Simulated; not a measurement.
**N on a C site in C**

Aim: make a N on a C site in a supercell of 16 atoms of C, relax it, and find its formation energy, moment and surroundings.

Computed with an electronic-structure code (DFT PBE, scalar-relativistic, plane waves, PAW, unless a step's input says otherwise).

5 further runs of the same task are left out: 2 that didn't finish, 3 set aside as unsound or not needed.

## (1) The system as given

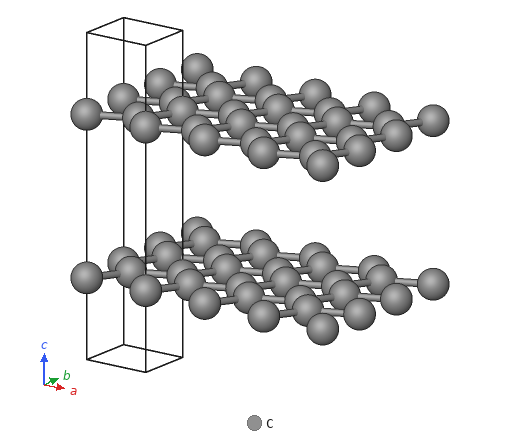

The starting structure, seen slightly off an axis (carbon grey). 4×3×1 cells are drawn. Atoms on the faces are drawn again on the opposite ones.

Structure file:

```
CELL_PARAMETERS angstrom
2.46653 0.00000 0.00000
-1.23327 2.13608 0.00000
0.00000 0.00000 8.46545
ATOMIC_POSITIONS crystal
C 0.00000 0.00000 0.25000
C 0.00000 0.00000 0.75000
C 0.33333 0.66667 0.25000
C 0.66667 0.33333 0.75000
```

It goes back to an entry of the Materials Project.

This cell was relaxed beforehand with the same method: volume 11.15 Å³/atom, gap on the mesh none (metal).

The perfect supercell (rows -2 -2 0; 2 0 0; 0 0 1 in vectors of this cell) comes from an earlier run at this level (16 atoms, E(σ→0) -3998.2577 eV, gap 3.86 eV on its own mesh).

## (2) Making the defect

The atom at (0.500, 0.000, 0.250) of the supercell is replaced. The other atoms start on their ideal sites. Its neighbours are 3 C at 1.42 Å.

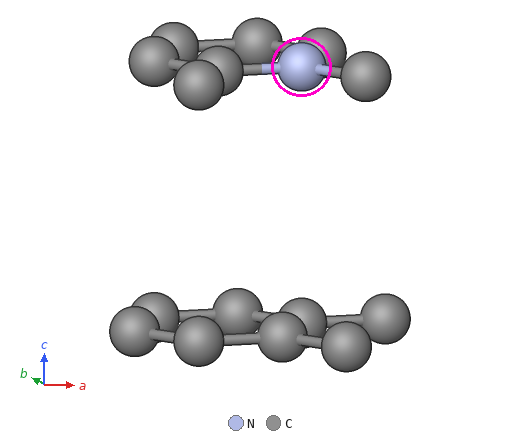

The defect cell at the start, seen slightly off an axis (nitrogen light blue, carbon grey). The defect atom is ringed. Each atom of the cell is drawn once, in a box centred on the defect.

## (3) Relaxation at the host's cell

input.yaml reads:

```yaml
crystal:
  lattice:
    - [-2.4665327966, -4.2721601222, 0.0]
    - [4.9330655932, 0.0, 0.0]
    - [0.0, 0.0, 8.4654490661]
  atoms:
    - { symbol: "N", position: [0.5, 0.0, 0.25] }
    - { symbol: C, position: [0.5, 0.5, 0.25] }
    - { symbol: C, position: [0.0, 0.0, 0.25] }
    - { symbol: C, position: [0.0, 0.5, 0.25] }
    - { symbol: C, position: [0.5, 0.0, 0.75] }
    - { symbol: C, position: [0.5, 0.5, 0.75] }
    - { symbol: C, position: [0.0, 0.0, 0.75] }
    - { symbol: C, position: [0.0, 0.5, 0.75] }
    - { symbol: C, position: [0.1666666667, 0.8333333333, 0.25] }
    - { symbol: C, position: [0.1666666667, 0.3333333333, 0.25] }
    - { symbol: C, position: [0.6666666667, 0.8333333333, 0.25] }
    - { symbol: C, position: [0.6666666667, 0.3333333333, 0.25] }
    - { symbol: C, position: [0.3333333333, 0.1666666667, 0.75] }
    - { symbol: C, position: [0.3333333333, 0.6666666667, 0.75] }
    - { symbol: C, position: [0.8333333333, 0.1666666667, 0.75] }
    - { symbol: C, position: [0.8333333333, 0.6666666667, 0.75] }
basis:
  ecutwfc: 420
  xc_grid: 2
kpoints:
  mp_grid: { grid: [1, 1, 1], shift: [0.0, 0.0, 0.0] }
hamiltonian:
  xc: pbe
scf:
  occupations: { method: gaussian, width: 0.1 }
output:
  forces: true
  stress: false
  eigenvalues: true
relax:
  adjacent_minimum: "off"
  f_tol: 0.025
  max_steps: 45
```

On the command line:

```sh
dft run input.yaml --threads 4 --pin off --max-ram 8192MiB --backend cpu --events-out ev --progress --plain --runs-dir out
```

Standard output:

```text
Warning: RAYON_NUM_THREADS=4 ignored (pool sized by the plan → 4); use --threads N
Engine: dft, x86_64-unknown-linux-gnu
Pseudopotentials: kind: paw
Pseudopotential: N, paw, valence charge 5, recommended cutoff 420 eV (normal), N.paw
Pseudopotential: C, paw, valence charge 4, recommended cutoff 420 eV (normal), C.paw
Functional definition: PBE
  parameter kappa = 0.804
  parameter beta = 0.06672455060314922
  exchange = pbe_x(kappa = kappa, mu = beta*pi^2/3)
  correlation = pbe_c(beta = beta)
Crystal: 16 atoms, lattice volume = 178.408 Å³
Basis set: ecut = 420 eV, 3479 PW (Γ), exchange–correlation on 72×72×120 points (8 copies of the dense FFT grid, shifted against one another)
Bands: 49, of which v1, the nominal top of the filled ones, is band 33 counted from 1 (32 counted from 0)
Symmetry: 12 space group operations
Space group: P-6m2 (ITA 187), of the structure as read, at distance tolerance 5.6e-5 Å
k-points: 1
Non-local potential: N, projectors of the file, l = 0: 2, l = 1: 2, l = 2: 1
Non-local potential: C, projectors of the file, l = 0: 2, l = 1: 2, l = 2: 1
PAW form: soft (Blöchl's): semilocal exchange-correlation on the pseudo side does not see the compensation charge
PAW one-centre angular grid: N, 110 points (default); XC on 64 Gauss nodes
PAW one-centre angular grid: C, 110 points (default); XC on 64 Gauss nodes
Initial density: superposition of atomic densities (neutral atoms: chi_scale 0, normalization atom), corrected by the library's trained network
Initial wavefunctions: pseudopotential atomic-orbital guess
Functional: x = pbe(κ = 0.804, μ = 0.2195149727645171), c = pbe(β = 0.06672455060314922)
SCF iter   1: F=—  HF=-4130.660231 eV  |F-HF|=—  |Δ(HF+E_count)|=         —  Δρ=2.29e-2  dr2=7.82e-1  ethr=1.77e-3  ⟨swp⟩=6.0  Hψ=220  notcnv=0
preconditioner: auto → LDOS  [insulator: Δε(μ)=0.783 eV  Ē_g=14.134 eV  σ=0.100 eV  W_gap=0.50  n_scr=36 (ndim 8)  ℏωp=22.4 eV  f_vac=0.230  D(μ)=11.28/eV (n_scr^D=122)  ε∞_Penn≈3.5  β→1.0]
SCF iter   2: F=—  HF=-4130.373811 eV  |F-HF|=—  |Δ(HF+E_count)|=   2.86e-1  Δρ=1.06e-2  dr2=1.58e-1  ethr=1.20e-3  ⟨swp⟩=2.0  Hψ=95  notcnv=0  defer=10
SCF iter   3: F=—  HF=-4130.409139 eV  |F-HF|=—  |Δ(HF+E_count)|=   3.53e-2  Δρ=8.03e-3  dr2=1.25e-1  ethr=2.43e-4  ⟨swp⟩=2.0  Hψ=77  notcnv=0  defer=10
SCF iter   4: F=—  HF=-4130.414333 eV  |F-HF|=—  |Δ(HF+E_count)|=   5.19e-3  Δρ=6.58e-3  dr2=8.86e-2  ethr=1.93e-4  ⟨swp⟩=2.0  Hψ=76  notcnv=0  defer=10
SCF iter   5: F=—  HF=-4130.411926 eV  |F-HF|=—  |Δ(HF+E_count)|=   2.41e-3  Δρ=5.39e-3  dr2=5.40e-2  ethr=1.36e-4  ⟨swp⟩=2.0  Hψ=65  notcnv=0  defer=10
SCF iter   6: F=—  HF=-4130.408550 eV  |F-HF|=—  |Δ(HF+E_count)|=   3.38e-3  Δρ=3.97e-3  dr2=3.31e-2  ethr=8.30e-5  ⟨swp⟩=2.0  Hψ=46  notcnv=0  defer=10
SCF iter   7: F=—  HF=-4130.404083 eV  |F-HF|=—  |Δ(HF+E_count)|=   4.47e-3  Δρ=2.76e-3  dr2=1.82e-2  ethr=5.09e-5  ⟨swp⟩=2.0  Hψ=56  notcnv=0  defer=10
SCF iter   8: F=—  HF=-4130.401149 eV  |F-HF|=—  |Δ(HF+E_count)|=   2.93e-3  Δρ=1.98e-3  dr2=1.01e-2  ethr=2.80e-5  ⟨swp⟩=1.0  Hψ=57  notcnv=0  defer=10
SCF iter   9: F=—  HF=-4130.401115 eV  |F-HF|=—  |Δ(HF+E_count)|=   3.41e-5  Δρ=1.02e-3  dr2=2.98e-3  ethr=1.56e-5  ⟨swp⟩=2.0  Hψ=70  notcnv=0  defer=10
SCF iter  10: F=—  HF=-4130.401135 eV  |F-HF|=—  |Δ(HF+E_count)|=   2.04e-5  Δρ=6.63e-4  dr2=1.01e-3  ethr=4.58e-6  ⟨swp⟩=2.0  Hψ=62  notcnv=0  defer=10
SCF iter  11: F=—  HF=-4130.401196 eV  |F-HF|=—  |Δ(HF+E_count)|=   6.03e-5  Δρ=5.41e-4  dr2=6.99e-4  ethr=1.56e-6  ⟨swp⟩=2.0  Hψ=62  notcnv=0  defer=10
SCF iter  12: F=—  HF=-4130.401197 eV  |F-HF|=—  |Δ(HF+E_count)|=   1.21e-6  Δρ=5.05e-4  dr2=5.10e-4  ethr=1.08e-6  ⟨swp⟩=1.0  Hψ=39  notcnv=0  defer=10
SCF iter  13: F=—  HF=-4130.401166 eV  |F-HF|=—  |Δ(HF+E_count)|=   3.10e-5  Δρ=3.72e-4  dr2=3.01e-4  ethr=7.85e-7  ⟨swp⟩=2.0  Hψ=62  notcnv=0  defer=10
SCF iter  14: F=—  HF=-4130.401143 eV  |F-HF|=—  |Δ(HF+E_count)|=   2.29e-5  Δρ=3.24e-4  dr2=2.54e-4  ethr=4.62e-7  ⟨swp⟩=2.0  Hψ=65  notcnv=0  defer=10
SCF iter  15: F=—  HF=-4130.401086 eV  |F-HF|=—  |Δ(HF+E_count)|=   5.68e-5  Δρ=1.81e-4  dr2=6.37e-5  ethr=3.91e-7  ⟨swp⟩=2.0  Hψ=65  notcnv=0  defer=10
SCF iter  16: F=—  HF=-4130.401096 eV  |F-HF|=—  |Δ(HF+E_count)|=   1.02e-5  Δρ=1.21e-4  dr2=2.36e-5  ethr=9.80e-8  ⟨swp⟩=2.0  Hψ=65  notcnv=0  defer=10
SCF iter  17: F=-4130.401121 eV  HF=-4130.401109 eV  |F-HF|=1.26e-5  |Δ(HF+E_count)|=   1.23e-5  Δρ=8.39e-5  dr2=9.05e-6  ethr=2.40e-8  ⟨swp⟩=12.0  Hψ=272  notcnv=0
SCF 1 converged in 17 iterations: F = -4130.401121 eV  dr2 = 9.05e-6
relax step   1: F+E_penalty+E_count = -4130.40112118 eV  Δ(F+E_penalty+E_count) = +0.000e0 eV  max|allowed force component| = 9.548e-1 eV/Å  Δτ_max = 0.0000 Å  (17 SCF iters, dr2 threshold 1.56e-5 eV, accepted)
Initial density: handed on by an earlier stage of this run
Initial wavefunctions: those handed on with the density
iter 1 solved again at ethr=1.60e-5 eV; its pass at ethr=3.10e-3 eV (dr2=1.04e-2 eV) is discarded
SCF iter   1: F=—  HF=-4130.429555 eV  |F-HF|=—  |Δ(HF+E_count)|=         —  Δρ=2.45e-3  dr2=1.01e-2  ethr=1.60e-5  ⟨swp⟩=2.0  Hψ=124  notcnv=0  defer=6
preconditioner: auto → LDOS  [insulator: Δε(μ)=0.670 eV  Ē_g=14.031 eV  σ=0.100 eV  W_gap=0.50  n_scr=36 (ndim 8)  ℏωp=22.4 eV  f_vac=0.246  D(μ)=11.28/eV (n_scr^D=122)  ε∞_Penn≈3.6  β→1.0]
SCF iter   2: F=—  HF=-4130.426509 eV  |F-HF|=—  |Δ(HF+E_count)|=   3.05e-3  Δρ=1.22e-3  dr2=2.05e-3  ethr=1.55e-5  ⟨swp⟩=2.0  Hψ=70  notcnv=0  defer=6
SCF iter   3: F=—  HF=-4130.427081 eV  |F-HF|=—  |Δ(HF+E_count)|=   5.72e-4  Δρ=8.07e-4  dr2=1.63e-3  ethr=3.15e-6  ⟨swp⟩=2.0  Hψ=64  notcnv=0  defer=6
SCF iter   4: F=—  HF=-4130.427146 eV  |F-HF|=—  |Δ(HF+E_count)|=   6.51e-5  Δρ=7.33e-4  dr2=1.69e-3  ethr=2.50e-6  ⟨swp⟩=2.0  Hψ=58  notcnv=0  defer=6
SCF iter   5: F=—  HF=-4130.426986 eV  |F-HF|=—  |Δ(HF+E_count)|=   1.60e-4  Δρ=5.76e-4  dr2=1.05e-3  ethr=2.50e-6  ⟨swp⟩=1.0  Hψ=39  notcnv=0  defer=6
SCF iter   6: F=—  HF=-4130.426819 eV  |F-HF|=—  |Δ(HF+E_count)|=   1.67e-4  Δρ=4.79e-4  dr2=6.28e-4  ethr=1.62e-6  ⟨swp⟩=2.0  Hψ=40  notcnv=0  defer=6
SCF iter   7: F=—  HF=-4130.426660 eV  |F-HF|=—  |Δ(HF+E_count)|=   1.59e-4  Δρ=2.76e-4  dr2=1.78e-4  ethr=9.67e-7  ⟨swp⟩=2.0  Hψ=62  notcnv=0  defer=6
SCF iter   8: F=—  HF=-4130.426727 eV  |F-HF|=—  |Δ(HF+E_count)|=   6.67e-5  Δρ=2.46e-4  dr2=1.27e-4  ethr=2.73e-7  ⟨swp⟩=2.0  Hψ=65  notcnv=0  defer=6
SCF iter   9: F=—  HF=-4130.426730 eV  |F-HF|=—  |Δ(HF+E_count)|=   3.06e-6  Δρ=1.52e-4  dr2=4.71e-5  ethr=8.77e-8  ⟨swp⟩=8.0  Hψ=241  notcnv=0
SCF iter  10: F=—  HF=-4130.426738 eV  |F-HF|=—  |Δ(HF+E_count)|=   8.07e-6  Δρ=1.06e-4  dr2=2.15e-5  ethr=7.24e-8  ⟨swp⟩=7.0  Hψ=185  notcnv=0
SCF iter  11: F=-4130.426729 eV  HF=-4130.426736 eV  |F-HF|=7.38e-6  |Δ(HF+E_count)|=   1.31e-6  Δρ=8.00e-5  dr2=1.20e-5  ethr=3.31e-8  ⟨swp⟩=5.0  Hψ=161  notcnv=0
SCF 2 converged in 11 iterations: F = -4130.426729 eV  dr2 = 1.20e-5
```

## (4) More of the same log: N on a C site (b), charge +0, atoms relaxed at the host's cell

The log, continued:

```text
relax step   2: F+E_penalty+E_count = -4130.42672900 eV  Δ(F+E_penalty+E_count) = -2.561e-2 eV  max|allowed force component| = 3.790e-1 eV/Å  Δτ_max = 0.0078 Å  (11 SCF iters, dr2 threshold 5.70e-5 eV, accepted)
SCF iter   1: F=—  HF=-4130.433483 eV  |F-HF|=—  |Δ(HF+E_count)|=         —  Δρ=1.79e-3  dr2=5.25e-3  ethr=7.87e-5  ⟨swp⟩=2.0  Hψ=96  notcnv=0  defer=6
preconditioner: auto → LDOS  [insulator: Δε(μ)=0.740 eV  Ē_g=14.031 eV  σ=0.100 eV  W_gap=0.50  n_scr=36 (ndim 8)  ℏωp=22.4 eV  f_vac=0.246  D(μ)=11.28/eV (n_scr^D=122)  ε∞_Penn≈3.6  β→1.0]
SCF iter   2: F=—  HF=-4130.432047 eV  |F-HF|=—  |Δ(HF+E_count)|=   1.44e-3  Δρ=8.95e-4  dr2=1.19e-3  ethr=8.07e-6  ⟨swp⟩=2.0  Hψ=80  notcnv=0  defer=6
SCF iter   3: F=—  HF=-4130.432295 eV  |F-HF|=—  |Δ(HF+E_count)|=   2.48e-4  Δρ=5.73e-4  dr2=8.17e-4  ethr=1.83e-6  ⟨swp⟩=2.0  Hψ=72  notcnv=0  defer=6
SCF iter   4: F=—  HF=-4130.432302 eV  |F-HF|=—  |Δ(HF+E_count)|=   7.53e-6  Δρ=5.06e-4  dr2=8.14e-4  ethr=1.26e-6  ⟨swp⟩=2.0  Hψ=69  notcnv=0  defer=6
SCF iter   5: F=—  HF=-4130.432236 eV  |F-HF|=—  |Δ(HF+E_count)|=   6.56e-5  Δρ=4.23e-4  dr2=5.64e-4  ethr=1.25e-6  ⟨swp⟩=2.0  Hψ=65  notcnv=0  defer=6
SCF iter   6: F=—  HF=-4130.432123 eV  |F-HF|=—  |Δ(HF+E_count)|=   1.13e-4  Δρ=3.34e-4  dr2=3.16e-4  ethr=8.67e-7  ⟨swp⟩=3.0  Hψ=65  notcnv=0  defer=6
SCF iter   7: F=—  HF=-4130.432051 eV  |F-HF|=—  |Δ(HF+E_count)|=   7.22e-5  Δρ=1.57e-4  dr2=6.05e-5  ethr=4.86e-7  ⟨swp⟩=2.0  Hψ=62  notcnv=0  defer=6
SCF iter   8: F=—  HF=-4130.432106 eV  |F-HF|=—  |Δ(HF+E_count)|=   5.46e-5  Δρ=1.22e-4  dr2=2.91e-5  ethr=9.31e-8  ⟨swp⟩=2.0  Hψ=70  notcnv=0  defer=6
SCF iter   9: F=—  HF=-4130.432108 eV  |F-HF|=—  |Δ(HF+E_count)|=   2.15e-6  Δρ=8.01e-5  dr2=1.37e-5  ethr=4.48e-8  ⟨swp⟩=2.0  Hψ=71  notcnv=0  defer=6
SCF iter  10: F=-4130.432101 eV  HF=-4130.432107 eV  |F-HF|=5.79e-6  |Δ(HF+E_count)|=   1.07e-6  Δρ=6.24e-5  dr2=7.98e-6  ethr=1.38e-8  ⟨swp⟩=9.0  Hψ=208  notcnv=0
SCF 3 converged in 10 iterations: F = -4130.432101 eV  dr2 = 7.98e-6
relax step   3: F+E_penalty+E_count = -4130.43210101 eV  Δ(F+E_penalty+E_count) = -5.372e-3 eV  max|allowed force component| = 1.050e-2 eV/Å  Δτ_max = 0.0052 Å  (10 SCF iters, dr2 threshold 8.98e-6 eV, accepted)
iter 1 solved again at ethr=1.20e-8 eV; its pass at ethr=3.10e-3 eV (dr2=7.79e-6 eV) is discarded
SCF iter   1: F=—  HF=-4130.432006 eV  |F-HF|=—  |Δ(HF+E_count)|=         —  Δρ=6.16e-5  dr2=7.81e-6  ethr=1.20e-8  ⟨swp⟩=1.0  Hψ=122  notcnv=0
preconditioner: auto → LDOS  [insulator: Δε(μ)=0.756 eV  Ē_g=14.031 eV  σ=0.100 eV  W_gap=0.50  n_scr=36 (ndim 8)  ℏωp=22.4 eV  f_vac=0.247  D(μ)=11.28/eV (n_scr^D=122)  ε∞_Penn≈3.6  β→1.0]
SCF iter   2: F=—  HF=-4130.432107 eV  |F-HF|=—  |Δ(HF+E_count)|=   1.01e-4  Δρ=5.44e-5  dr2=6.07e-6  ethr=1.20e-8  ⟨swp⟩=2.0  Hψ=58  notcnv=0
SCF iter   3: F=—  HF=-4130.432106 eV  |F-HF|=—  |Δ(HF+E_count)|=   6.00e-7  Δρ=4.88e-5  dr2=4.13e-6  ethr=9.34e-9  ⟨swp⟩=2.0  Hψ=65  notcnv=0
SCF iter   4: F=—  HF=-4130.432106 eV  |F-HF|=—  |Δ(HF+E_count)|=   6.52e-7  Δρ=2.73e-5  dr2=1.47e-6  ethr=6.35e-9  ⟨swp⟩=2.0  Hψ=70  notcnv=0
SCF iter   5: F=—  HF=-4130.432106 eV  |F-HF|=—  |Δ(HF+E_count)|=   1.15e-7  Δρ=1.43e-5  dr2=5.67e-7  ethr=2.26e-9  ⟨swp⟩=2.0  Hψ=70  notcnv=0
SCF iter   6: F=—  HF=-4130.432106 eV  |F-HF|=—  |Δ(HF+E_count)|=   5.61e-8  Δρ=1.05e-5  dr2=3.22e-7  ethr=8.73e-10  ⟨swp⟩=2.0  Hψ=70  notcnv=0
SCF iter   7: F=—  HF=-4130.432106 eV  |F-HF|=—  |Δ(HF+E_count)|=   6.55e-8  Δρ=6.71e-6  dr2=1.14e-7  ethr=4.96e-10  ⟨swp⟩=2.0  Hψ=64  notcnv=0
SCF iter   8: F=-4130.432106 eV  HF=-4130.432106 eV  |F-HF|=3.78e-8  |Δ(HF+E_count)|=   2.48e-8  Δρ=5.08e-6  dr2=6.65e-8  ethr=1.54e-10  ⟨swp⟩=6.0  Hψ=169  notcnv=0
SCF 4 converged in 8 iterations: F = -4130.432106 eV  dr2 = 6.65e-8
relax step   4: F+E_penalty+E_count = -4130.43210550 eV  Δ(F+E_penalty+E_count) = -4.490e-6 eV  max|allowed force component| = 1.129e-2 eV/Å  Δτ_max = 0.0000 Å  (8 SCF iters, accepted)
SCF converged after 8 iterations
Free energy (F): -4130.432106 eV
Harris-Foulkes:  -4130.432106 eV  (|F-HF|=3.78e-8)
Internal energy: -4130.375687 eV  (E = F + TS)
E sigma→0 (E₀):  -4130.403896 eV
Entropy (-TS):   -0.056419 eV (-3.526 meV/atom)
Fermi energy:    5.585083 eV
--- Per-component energies (eV) ---
  E_band       = -269.030560
  E_kinetic    = 1536.666512
  E_local      = -3787.057780  (includes V_loc(G=0)·N_el)
  E_nonlocal   = 447.725571
  E_hartree    = 1311.864091
  E_xc         = -775.591666
  E_vxc        = -961.928045  (∫ρ·V_xc dr)
  E_paw        = -1623.057886  (= ΣΔE_a)
  E_vpaw       = -128.164555  (= ΣTr[D̂ρ^β])
  E_aug_tail   = 0.000254  (compensation charges beyond the density's cutoff)
  E_ewald      = -1240.924784
  E_smearing   = -0.056419  (= −TS)
  E_closure    = -0.000000  (closes the sum)
  Σ components = -4130.432106   (vs F -4130.432106, Δ=0.00e0)
--- Forces (eV/Å), atoms counted from 1 ---
  atom   1  N     -0.00000000     0.00000000     0.00000000
  atom   2  C      0.00000000     0.00806349     0.00000000
  atom   3  C      0.00698319    -0.00403175     0.00000000
  atom   4  C     -0.00698319    -0.00403175     0.00000000
  atom   5  C     -0.00000000     0.00000000     0.00000000
  atom   6  C     -0.00000000    -0.00013192     0.00000000
  atom   7  C     -0.00011424     0.00006596     0.00000000
  atom   8  C      0.00011424     0.00006596     0.00000000
  atom   9  C      0.00000000     0.01128771     0.00000000
  atom  10  C     -0.00000000    -0.00000000     0.00000000
  atom  11  C     -0.00977544    -0.00564385     0.00000000
  atom  12  C      0.00977544    -0.00564385     0.00000000
  atom  13  C      0.00108218     0.00062480     0.00000000
  atom  14  C     -0.00108218     0.00062480     0.00000000
  atom  15  C     -0.00000000    -0.00124959     0.00000000
  atom  16  C     -0.00000000     0.00000000     0.00000000
  max |Σ_I F_I| component: 4.34e-19 eV/Å
--- Band table (eV) ---
  k-point 0: bands = ["-16.3490", "-14.4014", "-11.9916", "-9.9846", "-9.9846", "-9.1395", "-9.1395", "-9.1279", "-8.9193", "-8.9193", "-8.7030", "-8.1085", "-8.1075", "-8.1075", "-3.3589", "-2.5742", "-2.5742", "-2.5107", "-2.0449", "-1.2492", "-1.2395", "-1.2395", "1.1961", "1.1961", "1.3218", "2.1616", "2.1616", "2.1722", "2.1722", "2.6925", "2.6925", "2.6998", "5.5851", "6.3404", "6.3404", "6.7579", "6.7632", "6.7632", "7.7277", "9.4893", "11.1288", "11.6797", "11.6797", "12.4591", "12.4622", "12.4622", "12.5654", "12.5654", "13.4507"]
--- Relaxed structure (4 steps of the walk, 4 accepted, 0 SCFs on fresh bases) ---
  F+E_penalty+E_count = -4130.43210550 eV   max|allowed force component| = 1.129e-2 eV/Å
  atoms:
    - { symbol: N, position: [0.5, 0.0, 0.25] }
    - { symbol: C, position: [0.5030385750147583, 0.5015192875073792, 0.25] }
    - { symbol: C, position: [-0.0015192875073791591, -0.0030385750147583182, 0.25] }
    - { symbol: C, position: [-0.0015192875073791591, 0.5015192875073793, 0.25] }
    - { symbol: C, position: [0.5, 0.0, 0.7500000000000001] }
    - { symbol: C, position: [0.49990606777922414, 0.4999530338896121, 0.7500000000000001] }
    - { symbol: C, position: [4.696611038797201e-5, 9.39322207759441e-5, 0.7500000000000001] }
    - { symbol: C, position: [4.6966110387972015e-5, 0.49995303388961204, 0.7500000000000001] }
    - { symbol: C, position: [0.16410242532707942, 0.8320512126635398, 0.25] }
    - { symbol: C, position: [0.16666666666666666, 0.33333333333333337, 0.25] }
    - { symbol: C, position: [0.6679487873364603, 0.8320512126635398, 0.25] }
    - { symbol: C, position: [0.6679487873364603, 0.33589757467292064, 0.25] }
    - { symbol: C, position: [0.3333125408903566, 0.16668745910964344, 0.7500000000000001] }
    - { symbol: C, position: [0.3333125408903566, 0.6666250817807131, 0.7500000000000001] }
    - { symbol: C, position: [0.8333749182192869, 0.16668745910964344, 0.7500000000000001] }
    - { symbol: C, position: [0.8333333333333335, 0.6666666666666667, 0.7500000000000001] }
```

Wall time 2.5 s (4 threads of AMD EPYC 7R43 (Zen 3), shared host); peak memory 0.39 GiB.

Relaxation path:

| step | energy from step 1 (eV/cell) | largest force component (eV/Å) |
| --- | --- | --- |
| 1 | 0.0000 | 0.9548 |
| 2 | -0.0256 | 0.3790 |
| 3 | -0.0310 | 0.0105 |
| 4 | -0.0310 | 0.0113 |

Step 1 is the start. Step 4 solves the same geometry again.

The largest move, 0.01 Å, is shared by several atoms, C4 among them.

## (5) Energies of the defect

| charge | E(defect cell) - E(host) (eV) | formation energy (eV) | moment over the host's (μB) | largest move (Å) | neighbours |
| --- | --- | --- | --- | --- | --- |
| 0 | -132.146 | 0.92 | 0.00 | 0.01 | 3 C at 1.44 Å, 3 C at 2.47 Å, 1 C at 2.85 Å |

Atoms are taken from and returned to the elements' standard states: C -250.944 eV, N -384.013 eV an atom at this level.

## (6) Outcome

```
                                                  quantity                                        value
        formation energy, neutral (Γ alone, not converged)                                      0.92 eV
nearest atoms after relaxation, one image of each, neutral  3 C at 1.44 Å, 3 C at 2.47 Å, 1 C at 2.85 Å
```

**Reading.** The zone centre alone is far too coarse a mesh for this cell, so these numbers show that error and are not the defect's properties. Spin polarisation was off in the neutral run, so a moment could not show there. With 16 host sites the defect feels its images, so energies are good to tenths of an eV at best. A distortion of lower symmetry was not tried.
